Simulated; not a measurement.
# Infrared spectrum of RbH from first principles

RbH, cubic, space group Fm3̄m (No. 225), a = 5.786 Å. The modes were computed with LDA from force constants that density-functional perturbation theory gave on 4 × 4 × 4 wavevectors (a plane-wave cutoff of 420 eV and 8 × 8 × 8 k-points), at the computed lattice constants. Each line is drawn with a width of 10 cm⁻¹, chosen for the plot; the lines are those of transverse modes, and the longitudinal ones of polar modes lie higher.

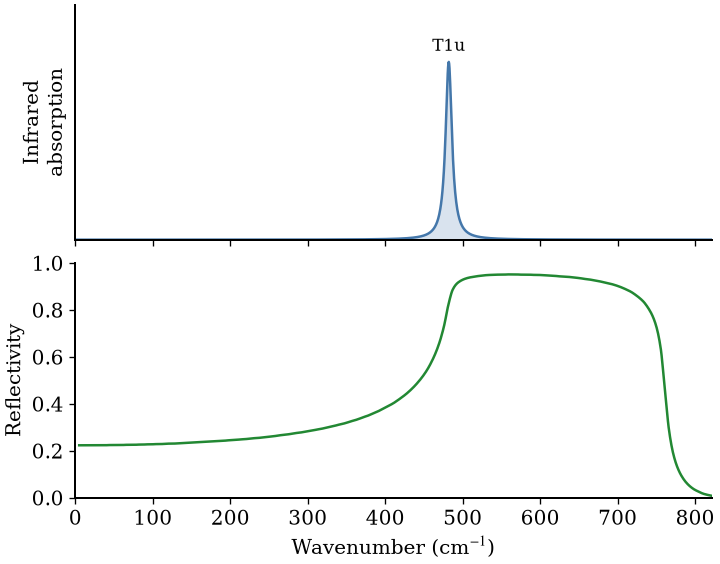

With two atoms in the primitive cell there are 3 optical modes. The two transverse ones lie at 482.0 cm⁻¹; the longitudinal one is lifted by its electric field. The vibrations raise the dielectric constant from 3.14 (electrons alone) to 7.81. By the Lyddane–Sachs–Teller relation the longitudinal partner of the single infrared mode then lies at 760 cm⁻¹. More than 80 % of the light is reflected from about 480 to 740 cm⁻¹: the reststrahlen band. The reflectivity treats each mode as an oscillator whose damping is assumed to be 2 % of its frequency.

Cost of the run (DFPT phonons, LDA, RbH, 2 atoms, k-mesh 8×8×8, cutoff 420 eV, q-mesh 4×4×4): 2.2 min of wall time on 2 threads of Arm Neoverse V2, shared host.
